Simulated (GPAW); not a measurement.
# The Al K edge of LiAl₃

LiAl₃, cubic, space group Pm3̄m (No. 221), a = 3.996 Å. The absorbing Al atom has eight Al at 2.83 Å and four Li at 2.83 Å as nearest neighbours. GPAW gave the spectrum, with LDA and dipole transitions into the empty bands. One of the 16 atoms of the repeated cell carries a core hole, and the excited electron sits in the lowest empty state. Each line is drawn as a Gaussian of 0.9 eV full width that widens to 3.5 eV at 25 eV.

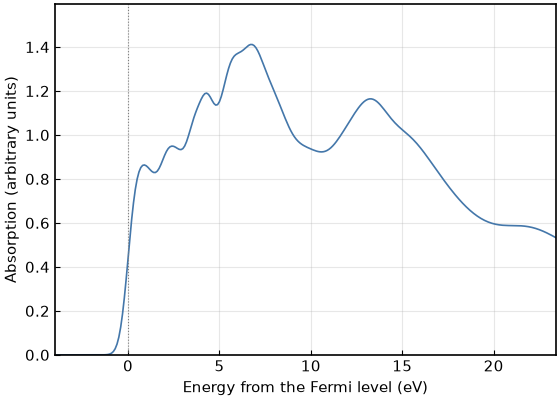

The curve peaks 6.7 eV above the Fermi level, with others at 0.9 eV, 2.4 eV, 4.3 eV and 13.3 eV (61 %, 67 %, 84 % and 82 % of its height). Only 6.9 Å part a hole from its images, so a larger cell could change the shape somewhat. At the upper end the intensity may be too low, as the partial waves used there are incomplete. The run says nothing on whether this crystal structure is the stable one.

Unless a measurement is named, the values are calculated.

Run times and hardware (GPAW, LDA, LiAl3, cutoff 500 eV), all on 4 MPI ranks of Arm Neoverse V2, shared host:

| run | atoms | k-mesh | spectrum's k-mesh | empty bands | core hole | wall time |
| --- | --- | --- | --- | --- | --- | --- |
| SCF | 4 | 6×6×6 | – | – | – | 4 s |
| core-level spectrum | 16 | 5×5×5 | 6×6×6 | 154 | XCH | 6.7 min |
